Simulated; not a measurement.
## Energy of Mg2Sn along an even scaling of the cell

System: Mg2Sn (Fm-3m, 3 atoms in the cell).
Method: DFT, r2SCAN, PAW with the program's default frozen-core files, scalar-relativistic; harmonic phonons by finite displacements, no spin polarisation.

The 7 runs differ only in the geometry, by an even scaling of the cell at fixed fractional positions. The structure derives from an entry of the Crystallography Open Database.

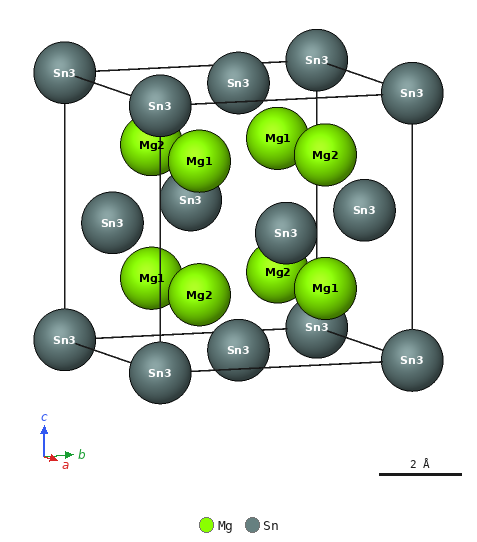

Figure 1. The structure of run 4 (spheres-only view of the cell 4 times as large as that of the calculation, set on its symmetry axes, seen slightly off an axis; atoms are numbered from 1 in the order of the input).

## Input of run 4
```yaml
crystal:
  lattice:
    - [3.29773784991, 3.29773784991, 0.0]
    - [-3.29773784991, 3.29773784991, 0.0]
    - [0.0, 3.29773784991, 3.29773784991]
  atoms:
    - { symbol: Mg, position: [0.25, 0.75, 0.5] }
    - { symbol: Mg, position: [0.75, 0.25, 0.5] }
    - { symbol: Sn, position: [0.0, 0.0, 0.0] }
kpoints:
  mp_grid: { grid: [10, 10, 10] }
scf:
  occupations: { method: fixed }
hamiltonian:
  xc: r2scan
  pseudopotentials: { kind: paw }
phonons:
  supercell: [1, 1, 1]
```

Command:
```bash
dft run input.yaml --threads 1 --pin off --max-ram 3072MiB --backend cpu --events-out ev --progress --plain --runs-dir out
```

Lattice vectors (Å) and fractional positions of run 4:
```
   3.297738    3.297738    0.000000
  -3.297738    3.297738    0.000000
   0.000000    3.297738    3.297738
Mg  0.250000  0.750000  0.500000
Mg  0.750000  0.250000  0.500000
Sn  0.000000  0.000000  0.000000
```

Run 3 differs from it as follows:
```diff
-    - [3.29773784991, 3.29773784991, 0.0]
-    - [-3.29773784991, 3.29773784991, 0.0]
-    - [0.0, 3.29773784991, 3.29773784991]
+    - [3.24911264187, 3.24911264187, 0.0]
+    - [-3.24911264187, 3.24911264187, 0.0]
+    - [0.0, 3.24911264187, 3.24911264187]
```

## Results, with one run withheld

```csv
run,volume per atom (Å³),"free energy per atom, from the lowest run given (meV)",gap on the mesh (eV)
1,20.841,192.53,0.18
2,22.003,102.61,0.25
3,22.867,?,?
4,23.909,21.64,0.33
5,24.765,5.88,0.27
6,25.769,0.00,0.20
7,27.031,8.32,0.11
```

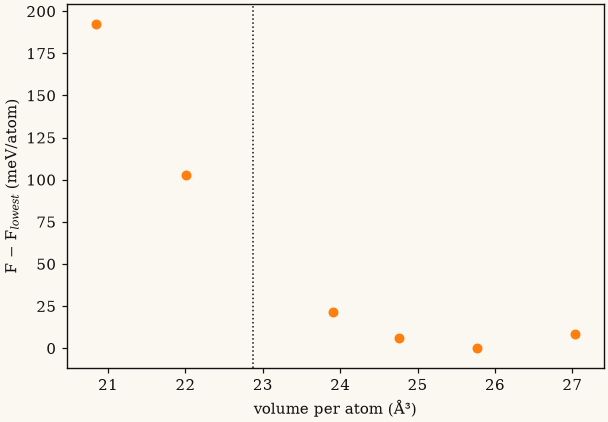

Figure 2. Free energy per atom of the runs given; the dotted line marks run 3.

Estimate the energy of run 3 from the others.

A cubic polynomial in V^(−2/3) (the Birch–Murnaghan form), fitted to the 6 runs given, misses them by at most 0.01 meV per atom. With x = V^(−2/3) − 0.12054 Å⁻², it reads F = 22.01 + 7485.3 x + 6.3656e+05 x² + 1.0072e+05 x³ (meV per atom). At run 3 it gives 57.04 meV per atom, and the run itself gives 57.02. The fit has its minimum at 25.759 Å³ per atom, where V d²F/dV² gives 46.1 GPa: the bulk modulus at this level, since symmetry fixes the shape and the positions. The gap on the mesh lies between 0.11 eV (run 7) and 0.33 eV (run 4); run 3 has 0.29 eV. These are gaps of this functional on this mesh, which can miss the band edges; they aren't the measured gap.

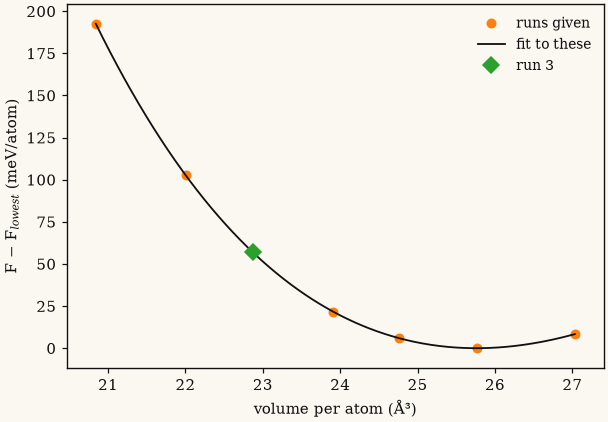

Figure 3. The fit and the withheld run.

## Output, shortened to warnings, some set-up lines, iterations and results (run 3)
```
Basis set: ecut = 500 eV, 1807 PW (Γ), exchange–correlation on 180×180×180 points (125 copies of the dense FFT grid, shifted against one another)
Symmetry: 48 space group operations
k-points: 47 of 1000
Initial density: superposition of atomic densities (neutral atoms: chi_scale 0, normalization atom), corrected by the library's trained network
[...]
SCF iter   1: F=—  HF=-9892.034682 eV  |F-HF|=—  |Δ(HF+E_count)|=         —  Δρ=6.04e-3  dr2=9.80e-3  dr2_τ=7.99e-3  ethr=1.77e-3  ⟨swp⟩=5.0  Hψ=4083  notcnv=0  defer=67
SCF iter   2: F=—  HF=-9892.066152 eV  |F-HF|=—  |Δ(HF+E_count)|=   3.15e-2  Δρ=1.85e-3  dr2=1.33e-3  dr2_τ=5.37e-5  ethr=2.88e-5  ⟨swp⟩=3.0  Hψ=2371  notcnv=0  defer=86
SCF iter   3: F=—  HF=-9892.066470 eV  |F-HF|=—  |Δ(HF+E_count)|=   3.18e-4  Δρ=3.91e-4  dr2=1.07e-4  dr2_τ=3.81e-6  ethr=3.92e-6  ⟨swp⟩=2.0  Hψ=1887  notcnv=0  defer=87
SCF iter   4: F=—  HF=-9892.066505 eV  |F-HF|=—  |Δ(HF+E_count)|=   3.52e-5  Δρ=1.15e-4  dr2=8.39e-6  dr2_τ=1.61e-7  ethr=3.15e-7  ⟨swp⟩=2.0  Hψ=1497  notcnv=0  defer=85
SCF iter   5: F=—  HF=-9892.066507 eV  |F-HF|=—  |Δ(HF+E_count)|=   1.48e-6  Δρ=1.86e-5  dr2=1.99e-7  dr2_τ=9.46e-9  ethr=2.47e-8  ⟨swp⟩=2.0  Hψ=1410  notcnv=0  defer=4
[... 16 lines ...]
SCF iter   3: F=—  HF=-9892.066491 eV  |F-HF|=—  |Δ(HF+E_count)|=   9.81e-8  Δρ=5.72e-6  dr2=1.51e-8  dr2_τ=1.17e-9  ethr=3.46e-10  ⟨swp⟩=2.0  Hψ=5056  notcnv=0  defer=177
SCF iter   4: F=—  HF=-9892.066491 eV  |F-HF|=—  |Δ(HF+E_count)|=   2.79e-8  Δρ=1.64e-6  dr2=1.10e-9  dr2_τ=5.41e-11  ethr=4.43e-11  ⟨swp⟩=3.0  Hψ=6344  notcnv=0  defer=177
SCF iter   5: F=—  HF=-9892.066491 eV  |F-HF|=—  |Δ(HF+E_count)|=   2.64e-9  Δρ=1.49e-7  dr2=9.02e-12  dr2_τ=5.99e-13  ethr=3.22e-12  ⟨swp⟩=2.3  Hψ=5450  notcnv=0  defer=178
SCF iter   6: F=-9892.066491 eV  HF=-9892.066491 eV  |F-HF|=3.64e-12  |Δ(HF+E_count)|=  1.46e-11  Δρ=2.83e-8  dr2=2.16e-13  dr2_τ=2.39e-14  ethr=1.00e-12  ⟨swp⟩=6.0  Hψ=15197 …
SCF 4 converged in 6 iterations: F = -9892.066491 eV  dr2 = 2.16e-13
SCF converged after 2 iterations
Free energy (F): -9892.066506 eV
Harris-Foulkes:  -9892.066506 eV  (|F-HF|=3.64e-12)
Internal energy: -9892.066506 eV  (E = F + TS)
E sigma→0 (E₀):  -9892.066506 eV
Fermi energy:    8.167877 eV
--- Per-component energies (eV) ---
  E_band       = -821.668170
  E_kinetic    = 342.030231
  E_local      = -4223.171678  (includes V_loc(G=0)·N_el)
  E_nonlocal   = 159.167454
  E_hartree    = 1763.706615
  E_xc         = -430.243945
  E_vxc        = -185.331050  (∫ρ·V_xc dr)
  E_paw        = -4753.557848  (= ΣΔE_a)
  E_vpaw       = -453.639491  (= ΣTr[D̂ρ^β])
  E_aug_tail   = -0.000004  (compensation charges beyond the density's cutoff)
  E_vtau       = 11.863133  (kinetic-family band-sum trace: ∫τ·v_τ [+ j·A + Jᵃ·Aᵃ] dr)
  E_ewald      = -2750.680236
  E_core_change = 0.682904  (= ΣΔE_core)
  E_smearing   = -0.000000  (= −TS)
  E_closure    = -0.000000  (closes the sum)
  Σ components = -9892.066506   (vs F -9892.066506, Δ=0.00e0)
--- Forces (eV/Å), atoms counted from 1 ---
  atom   1  Mg    -0.00000000    -0.00000000    -0.00000000
  atom   2  Mg    -0.00000000     0.00000000     0.00000000
  atom   3  Sn     0.00000000    -0.00000000     0.00000000
  max |Σ_I F_I| component: 3.70e-17 eV/Å
--- Phonons: 2 displaced members + reference (amplitude 0.0025 Å, Σ member SCF iterations 12) ---
  symmetry images taken by strict's conditions (phonons.symmetry_images: auto; settled by no image being taken that strict refuses)
  ASR residual: 1.932e-4 → 0.000e0 eV/Å²; symmetrization residual: 8.582e-5 eV/Å²
  largest component of a force at the reference: 3.2e-17 eV/Å
  ASR residual per site (eV/Å²): 1.93e-4 1.93e-4 1.54e-4
  Γ frequencies (cm⁻¹): 0.00 0.00 0.00 236.50 236.50 236.50 264.86 264.86 264.86
  density of states and harmonic sums: on the 16×16×19 q-mesh, interpolated from the force constants of a 1×1×1 supercell (no non-analytic term)
  largest difference from the sums on the solved wave vectors: F 5.12e-1 eV, S 7.71e-4 and C_V 2.58e-4 eV/K
  zero-point energy: 0.108840 eV/cell   skipped modes (ω ≤ 0): 3   left out of the sums: 6.85e-5 of the cell's modes: C_V's classical limit lies that fraction below 3 k_B per atom; for a crystal, a wire or a layer, F and S can be off by more, and a phonons.interpolated_qmesh denser along its …
```

Time and hardware: 7 timed runs behind this (r2SCAN phonon) took 36 to 40 s of wall time each (median 37 s), on one thread of Intel Xeon 6975P-C (Granite Rapids). The hosts were shared with other jobs. The program was a development build.
